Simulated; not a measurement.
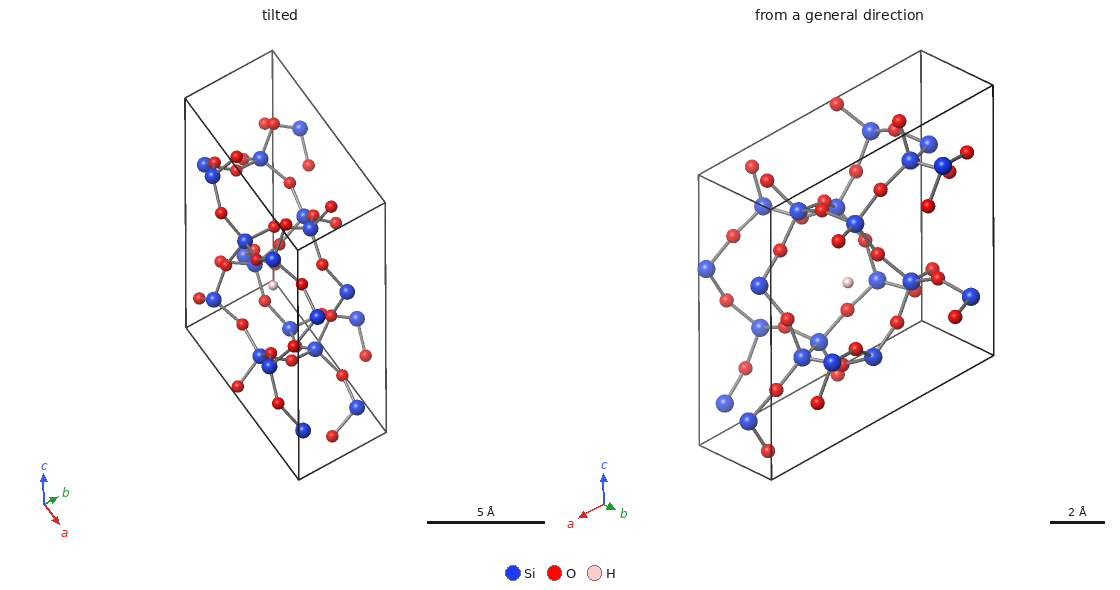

This ball-and-stick model is shown slightly off an axis and from a general direction. One supercell is framed, with atoms on its boundary repeated. The host is SiO2, in a cell of 48 sites, and the cell is neutral.

### Where does the cell differ from the host, and how?

An interstitial hydrogen atom. It has no bonds drawn to it.

Method used: DFT PBE, scalar-relativistic, plane waves, PAW. It ran with a basis cut at 420 eV, k-grid 2×2×2, Gaussian smearing of 0.01 eV, collinear spins.

### Is a magnetic moment found?

Yes, a net moment of 1.0 μB per cell in this solution.

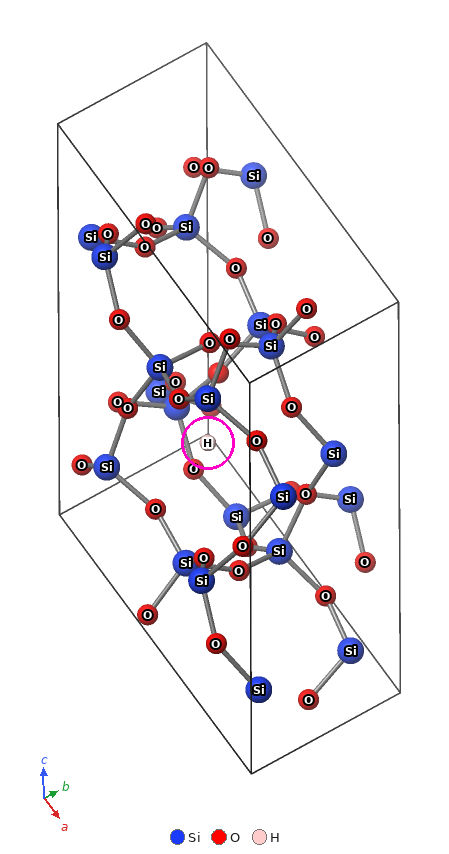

The same cell with a ring at the defect's site.

The atoms were relaxed in the host's cell with the program, DFT PBE, scalar-relativistic, plane waves, PAW.

The PBE relaxation behind this (49 atoms in its input) took 5.1 min of wall time on 4 threads of Intel Xeon Platinum 8375C (Ice Lake), with a peak memory of 2.8 GiB. The machine was shared, so the time is rough. The program was a development build.
